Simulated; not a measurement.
# Molecular dynamics of CH₃Cl₂F₂NW (part 1 of 2)

The run: molecular dynamics of CH₃Cl₂F₂NW. Method and program: RKS BLYP-d3bj/def2-SVP.

The geometry comes from this level: PBE0-D4/def2-TZVP. Figures and captions count atoms from 1; the log counts them from 0 in places.

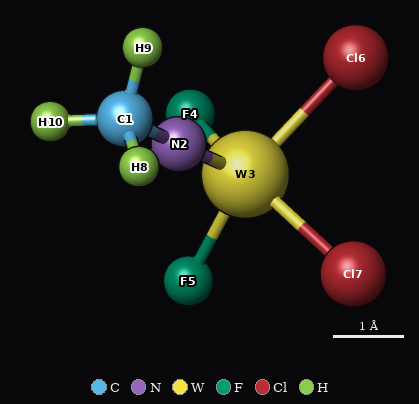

Figure 1. The structure as given in the input (ball-and-stick view, seen at a tilt; atoms are numbered from 1 in the order of the input). Sticks mark near contacts. Bond lengths as drawn: Cl–W 2.30 Å, C–H 1.09 Å, C–N 1.41 Å, F–W 1.87 Å and N–W 1.70 Å.

Input file
```yaml
crystal:
  periodic: [false, false, false]
  atoms:
    - {symbol: C, position_ang: [0.498702, -1.720377, -0.036219]}
    - {symbol: N, position_ang: [0.072450, -0.373701, -0.045378]}
    - {symbol: W, position_ang: [-0.420059, 1.253274, -0.032868]}
    - {symbol: F, position_ang: [-2.288757, 1.196944, 0.025174]}
    - {symbol: F, position_ang: [-0.684596, 1.696860, -1.830611]}
    - {symbol: Cl, position_ang: [-0.504322, 1.733299, 2.212274]}
    - {symbol: Cl, position_ang: [1.574118, 2.382733, -0.191828]}
    - {symbol: H, position_ang: [1.539133, -1.780152, -0.367476]}
    - {symbol: H, position_ang: [0.422158, -2.124196, 0.977143]}
    - {symbol: H, position_ang: [-0.125726, -2.315882, -0.707312]}
basis:
  gaussian: {orbitals: def2-SVP}
hamiltonian: {xc: {name: BLYP}, dispersion: d3bj}
md: {timestep: 1 fs, n_steps: 30, ensemble: nve, temperature: 1500, initial_velocities: maxwell_boltzmann, seed: 614}
```

Launched with:
```bash
dft run in.yaml --threads 4 --pin off --events-out ev --progress --plain --max-ram 11315MiB
```

Output
```
Functional definition: BLYP
  name "BLYP"
  cite "Becke, Phys. Rev. A 38, 3098 (1988) doi:10.1103/PhysRevA.38.3098"
  cite "Lee, Yang & Parr, Phys. Rev. B 37, 785 (1988) doi:10.1103/PhysRevB.37.785"
  parameter beta = 0.0042
  parameter a = 0.04918
  parameter b = 0.132
  parameter c = 0.2533
  parameter d = 0.349
  exchange = b88_x(beta = beta)
  correlation = lyp_c(a = a, b = b, c = c, d = d)
1497 factors; their error is unknown
mean field evaluation 1: about -34852.3254 eV, gradient 9.7e1 eV
mean field evaluation 2: about -34566.4871 eV, gradient 3.1e2 eV
mean field evaluation 4: about -34864.2487 eV, gradient 6.0e1 eV
mean field evaluation 8: about -34871.3784 eV, gradient 9.2e-1 eV
mean field evaluation 16: about -34871.2943 eV, gradient 1.8e-3 eV
mean field -34871.29431060 eV, -1281.4964293024 hartree, gradient 2.4e-5 eV, S^2 0.000000; 0 other end points of the search recorded, 0 dependent functions left out
the calculation of the forces begins
reference -34871.29474733 eV, -1281.4964453517 hartree; 41, 41 occupied and 98, 98 virtual orbitals, 1497 factors
md step     0: t =     0.00 fs  T =  1500.0 K  F+E_penalty+E_count = -34871.98452240 eV  E_kin = 1.551120 eV  conserved = -34870.43340241 eV  (34 SCF iters)
these checks for a lower state are left out or cut short: starts, cluster_reference, orbital_swaps, neighbouring_geometries, increment
1497 factors; their error is unknown
mean field -34871.26173621 eV, -1281.4952322156 hartree, gradient 1.3e-5 eV, S^2 0.000000; 0 other end points of the search recorded, 0 dependent functions left out
the calculation of the forces begins
reference -34871.26217350 eV, -1281.4952482858 hartree; 41, 41 occupied and 98, 98 virtual orbitals, 1497 factors
md step     1: t =     1.00 fs  T =  1474.5 K  F+E_penalty+E_count = -34871.94968781 eV  E_kin = 1.524770 eV  conserved = -34870.42491804 eV  (36 SCF iters, 23 dispersion substeps)
[... from here on the SCF iterations and repeated set-up lines of each step are left out, up to the last step ...]
md step     2: t =     2.00 fs  T =  1287.5 K  F+E_penalty+E_count = -34871.74440884 eV  E_kin = 1.331344 eV  conserved = -34870.41306520 eV  (36 SCF iters, 23 dispersion substeps)
md step     3: t =     3.00 fs  T =  1098.1 K  F+E_penalty+E_count = -34871.54163107 eV  E_kin = 1.135516 eV  conserved = -34870.40611500 eV  (36 SCF iters, 23 dispersion substeps)
md step     4: t =     4.00 fs  T =  1012.3 K  F+E_penalty+E_count = -34871.45131165 eV  E_kin = 1.046838 eV  conserved = -34870.40447324 eV  (36 SCF iters, 23 dispersion substeps)
md step     5: t =     5.00 fs  T =  1055.1 K  F+E_penalty+E_count = -34871.49930122 eV  E_kin = 1.091006 eV  conserved = -34870.40829500 eV  (36 SCF iters, 23 dispersion substeps)
md step     6: t =     6.00 fs  T =  1165.6 K  F+E_penalty+E_count = -34871.62357264 eV  E_kin = 1.205321 eV  conserved = -34870.41825198 eV  (36 SCF iters, 23 dispersion substeps)
md step     7: t =     7.00 fs  T =  1204.2 K  F+E_penalty+E_count = -34871.67491987 eV  E_kin = 1.245215 eV  conserved = -34870.42970453 eV  (36 SCF iters, 23 dispersion substeps)
md step     8: t =     8.00 fs  T =  1051.3 K  F+E_penalty+E_count = -34871.51177108 eV  E_kin = 1.087157 eV  conserved = -34870.42461441 eV  (36 SCF iters, 23 dispersion substeps)
md step     9: t =     9.00 fs  T =   829.0 K  F+E_penalty+E_count = -34871.25567857 eV  E_kin = 0.857208 eV  conserved = -34870.39847011 eV  (37 SCF iters, 23 dispersion substeps)
md step    10: t =    10.00 fs  T =   840.7 K  F+E_penalty+E_count = -34871.27094553 eV  E_kin = 0.869370 eV  conserved = -34870.40157535 eV  (37 SCF iters, 23 dispersion substeps)
md step    11: t =    11.00 fs  T =  1048.4 K  F+E_penalty+E_count = -34871.51307570 eV  E_kin = 1.084102 eV  conserved = -34870.42897419 eV  (37 SCF iters, 23 dispersion substeps)
md step    12: t =    12.00 fs  T =  1126.1 K  F+E_penalty+E_count = -34871.59568963 eV  E_kin = 1.164488 eV  conserved = -34870.43120154 eV  (37 SCF iters, 23 dispersion substeps)
md step    13: t =    13.00 fs  T =   984.6 K  F+E_penalty+E_count = -34871.43715672 eV  E_kin = 1.018192 eV  conserved = -34870.41896522 eV  (36 SCF iters, 23 dispersion substeps)
md step    14: t =    14.00 fs  T =   762.2 K  F+E_penalty+E_count = -34871.19702887 eV  E_kin = 0.788211 eV  conserved = -34870.40881802 eV  (36 SCF iters, 23 dispersion substeps)
md step    15: t =    15.00 fs  T =   605.3 K  F+E_penalty+E_count = -34871.03004155 eV  E_kin = 0.625937 eV  conserved = -34870.40410413 eV  (38 SCF iters, 23 dispersion substeps)
md step    16: t =    16.00 fs  T =   586.4 K  F+E_penalty+E_count = -34871.01122172 eV  E_kin = 0.606416 eV  conserved = -34870.40480602 eV  (37 SCF iters, 23 dispersion substeps)
md step    17: t =    17.00 fs  T =   693.4 K  F+E_penalty+E_count = -34871.12852887 eV  E_kin = 0.717012 eV  conserved = -34870.41151681 eV  (37 SCF iters, 23 dispersion substeps)
md step    18: t =    18.00 fs  T =   825.0 K  F+E_penalty+E_count = -34871.27657701 eV  E_kin = 0.853096 eV  conserved = -34870.42348099 eV  (36 SCF iters, 23 dispersion substeps)
md step    19: t =    19.00 fs  T =   823.3 K  F+E_penalty+E_count = -34871.28297660 eV  E_kin = 0.851351 eV  conserved = -34870.43162609 eV  (37 SCF iters, 23 dispersion substeps)
md step    20: t =    20.00 fs  T =   622.3 K  F+E_penalty+E_count = -34871.06201413 eV  E_kin = 0.643471 eV  conserved = -34870.41854309 eV  (36 SCF iters, 23 dispersion substeps)
md step    21: t =    21.00 fs  T =   429.9 K  F+E_penalty+E_count = -34870.83966158 eV  E_kin = 0.444537 eV  conserved = -34870.39512411 eV  (36 SCF iters, 23 dispersion substeps)
md step    22: t =    22.00 fs  T =   505.8 K  F+E_penalty+E_count = -34870.93272063 eV  E_kin = 0.523049 eV  conserved = -34870.40967213 eV  (37 SCF iters, 23 dispersion substeps)
md step    23: t =    23.00 fs  T =   696.7 K  F+E_penalty+E_count = -34871.15144223 eV  E_kin = 0.720491 eV  conserved = -34870.43095157 eV  (37 SCF iters, 23 dispersion substeps)
md step    24: t =    24.00 fs  T =   722.4 K  F+E_penalty+E_count = -34871.17259806 eV  E_kin = 0.747049 eV  conserved = -34870.42554864 eV  (37 SCF iters, 23 dispersion substeps)
md step    25: t =    25.00 fs  T =   592.6 K  F+E_penalty+E_count = -34871.02579644 eV  E_kin = 0.612810 eV  conserved = -34870.41298609 eV  (36 SCF iters, 23 dispersion substeps)
md step    26: t =    26.00 fs  T =   464.7 K  F+E_penalty+E_count = -34870.88561136 eV  E_kin = 0.480563 eV  conserved = -34870.40504866 eV  (37 SCF iters, 23 dispersion substeps)
md step    27: t =    27.00 fs  T =   456.4 K  F+E_penalty+E_count = -34870.87510151 eV  E_kin = 0.471907 eV  conserved = -34870.40319488 eV  (38 SCF iters, 23 dispersion substeps)
md step    28: t =    28.00 fs  T =   596.2 K  F+E_penalty+E_count = -34871.02394449 eV  E_kin = 0.616563 eV  conserved = -34870.40738101 eV  (37 SCF iters, 23 dispersion substeps)
md step    29: t =    29.00 fs  T =   821.1 K  F+E_penalty+E_count = -34871.26631748 eV  E_kin = 0.849040 eV  conserved = -34870.41727709 eV  (36 SCF iters, 23 dispersion substeps)
these checks for a lower state are left out or cut short: starts, cluster_reference, orbital_swaps, neighbouring_geometries, increment
1497 factors; their error is unknown
mean field evaluation 256: about -34870.7968 eV, gradient 1.8e-5 eV
mean field -34870.79683487 eV, -1281.4781474064 hartree, gradient 1.8e-5 eV, S^2 0.000000; 0 other end points of the search recorded, 0 dependent functions left out
the calculation of the forces begins
reference -34870.79728156 eV, -1281.4781638221 hartree; 41, 41 occupied and 98, 98 virtual orbitals, 1497 factors
1497 factors; their error is unknown
mean field -34870.79683487 eV, -1281.4781474064 hartree, gradient 2.1e-5 eV, S^2 0.000000; 1 other end points of the search recorded, 0 dependent functions left out
the calculation of the forces begins
reference -34870.79728156 eV, -1281.4781638221 hartree; 41, 41 occupied and 98, 98 virtual orbitals, 1497 factors
md step    30: t =    30.00 fs  T =   992.8 K  F+E_penalty+E_count = -34871.45461712 eV  E_kin = 1.026585 eV  conserved = -34870.42803249 eV  (39 SCF iters, 23 dispersion substeps)
```

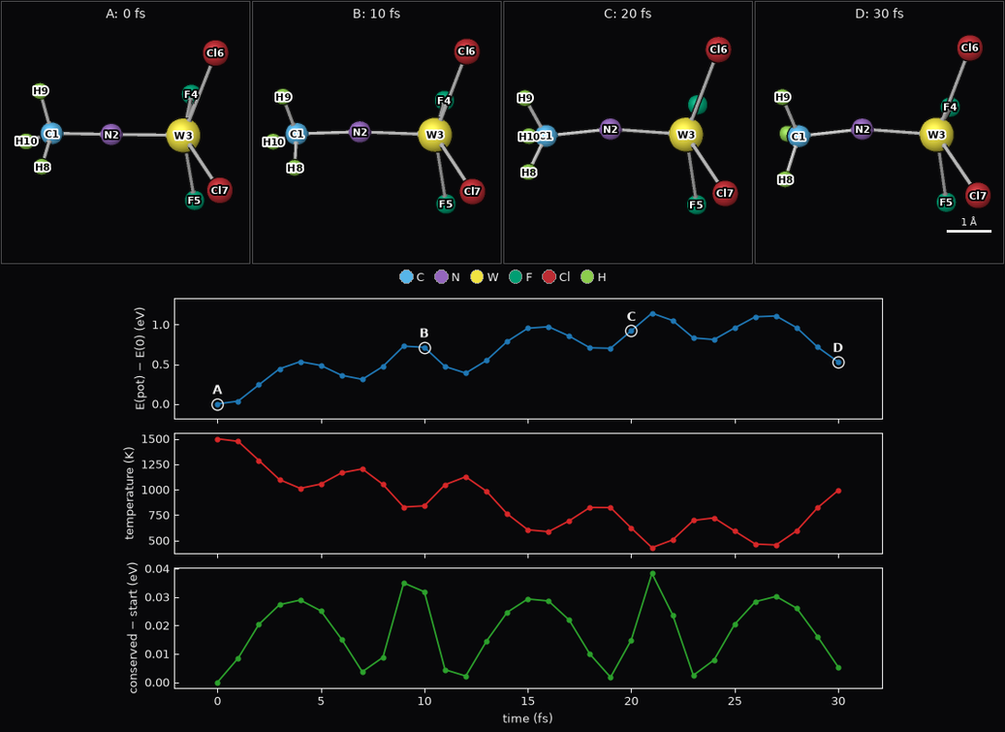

Figure 2. Frames of the molecular dynamics (ball-and-stick, seen at a tilt) above the curves, on which the letters mark them. The trajectory kept here has 31 frames over 30 fs. The temperature starts at 1500 K, ranges from 430 to 1500 K and averages 652 K over the second half. The potential energy ends 0.530 eV above its first value. The conserved quantity stays within 0.038 eV. After an unweighted best fit of the last frame on the first, the root-mean-square displacement is 0.24 Å.

```
Total energy: -34871.45506382 eV, -1281.5023368741 hartree
Atom 0 at     0.426373    -1.868709    -0.181005 Å, force     0.602501     1.490816     1.043875 eV/Å
Atom 1 at     0.099034    -0.454126     0.099859 Å, force     0.366073     0.771088    -0.807294 eV/Å
Atom 2 at    -0.389994     1.240198     0.011364 Å, force    -1.461990    -0.194481    -1.869694 eV/Å
Atom 3 at    -2.317706     1.336922    -0.274197 Å, force     0.724310    -0.418607     1.548940 eV/Å
Atom 4 at    -0.770177     1.643031    -1.914539 Å, force     1.426615    -0.432452     1.262668 eV/Å
Atom 5 at    -0.550681     1.723896     2.322826 Å, force    -0.097998    -0.043776    -0.700953 eV/Å
Atom 6 at     1.551936     2.504922    -0.317980 Å, force    -0.197776    -0.340488     0.186304 eV/Å
Atom 7 at     1.344151    -1.987195    -0.854266 Å, force    -0.818176     0.209832     0.715829 eV/Å
Atom 8 at     0.548225    -2.356784     0.831832 Å, force     0.106403    -0.021511    -0.774513 eV/Å
Atom 9 at    -0.478605    -2.196550    -0.662343 Å, force    -0.649962    -1.020420    -0.605162 eV/Å
Dipole moment:     0.397262    -0.796703     0.183325 e Å
```

Trajectory as extended XYZ (Å, eV, eV/Å), 20 of the 31 frames kept, from step=0 to step=30
```
10
Properties=species:S:1:pos:R:3:forces:R:3 step=0 time_fs=0.0 energy=-34871.98452 temperature=1500.0
C     0.4987   -1.7204   -0.0362   -0.0352   0.0993  -0.0058
N     0.0725   -0.3737   -0.0454    0.3900  -1.3351  -0.0221
W    -0.4201    1.2533   -0.0329   -0.0275   1.2300   0.3088
F    -2.2888    1.1969    0.0252   -1.1246  -0.0544   0.0077
F    -0.6846    1.6969   -1.8306   -0.1791   0.2403  -1.0854
Cl   -0.5043    1.7333    2.2123   -0.0432   0.1518   0.8682
Cl    1.5741    2.3827   -0.1918    0.7789   0.4090  -0.0825
H     1.5391   -1.7802   -0.3675    0.5515  -0.0971  -0.1658
H     0.4222   -2.1242    0.9771   -0.0158  -0.2719   0.5169
H    -0.1257   -2.3159   -0.7073   -0.2948  -0.3718  -0.3401
10
Properties=species:S:1:pos:R:3:forces:R:3 step=2 time_fs=2.0 energy=-34871.74441 temperature=1287.5
C     0.4811   -1.7539   -0.0430    1.4445  -0.2158  -1.6749
N     0.0857   -0.3854   -0.0283   -0.1554  -1.0892  -0.0536
W    -0.4181    1.2542   -0.0269    0.2413   0.6325  -0.5789
F    -2.2809    1.2081   -0.0025   -1.3007  -0.0706   0.0973
F    -0.7009    1.6986   -1.8577    0.0486   0.0113  -0.1793
Cl   -0.5064    1.7317    2.2170   -0.0725   0.1516   0.8118
Cl    1.5693    2.3892   -0.1996    0.7659   0.4021  -0.1001
H     1.6345   -1.6985   -0.4161   -2.1729  -0.6839   0.5853
H     0.4753   -2.1425    1.0050   -0.1177  -0.1898  -0.3563
H    -0.1968   -2.3933   -0.7968    1.3190   1.0518   1.4486
10
Properties=species:S:1:pos:R:3:forces:R:3 step=3 time_fs=3.0 energy=-34871.54163 temperature=1098.1
C     0.4738   -1.7709   -0.0483    1.7865   0.0243  -1.6665
N     0.0923   -0.3924   -0.0199   -0.4208  -0.8549  -0.0825
W    -0.4172    1.2547   -0.0239    0.3593   0.2693  -0.9570
F    -2.2780    1.2136   -0.0162   -1.3500  -0.0754   0.1393
F    -0.7091    1.6995   -1.8715    0.1584  -0.0856   0.2197
Cl   -0.5074    1.7310    2.2197   -0.0860   0.1512   0.7767
Cl    1.5671    2.3926   -0.2035    0.7513   0.3950  -0.1078
H     1.6557   -1.6659   -0.4332   -2.5767  -0.9742   0.6786
H     0.5005   -2.1546    1.0160   -0.1931  -0.1309  -0.7713
H    -0.2162   -2.4193   -0.8240    1.5711   1.2811   1.7707
10
Properties=species:S:1:pos:R:3:forces:R:3 step=5 time_fs=5.0 energy=-34871.49930 temperature=1055.1
C     0.4637   -1.8046   -0.0626    2.1577   0.8236  -1.0025
N     0.1044   -0.4080   -0.0031   -0.9645  -0.1048  -0.1370
W    -0.4151    1.2557   -0.0181    0.5487  -0.5455  -1.5770
F    -2.2742    1.2245   -0.0435   -1.3637  -0.0783   0.2222
F    -0.7251    1.7011   -1.8986    0.3646  -0.2426   0.8959
Cl   -0.5096    1.7297    2.2257   -0.1111   0.1507   0.6964
Cl    1.5635    2.3998   -0.2114    0.7088   0.3797  -0.1200
H     1.6239   -1.6310   -0.4482   -2.3034  -1.3563   0.5330
H     0.5445   -2.1824    1.0136   -0.3476  -0.1175  -1.0826
H    -0.2099   -2.4346   -0.8272    1.3105   1.0910   1.5717
```

The run behind this (10 atoms in its input) took 70 s of wall time on 4 threads of Arm Neoverse V2. The host was shared, so the time is rough. The program was a development build.
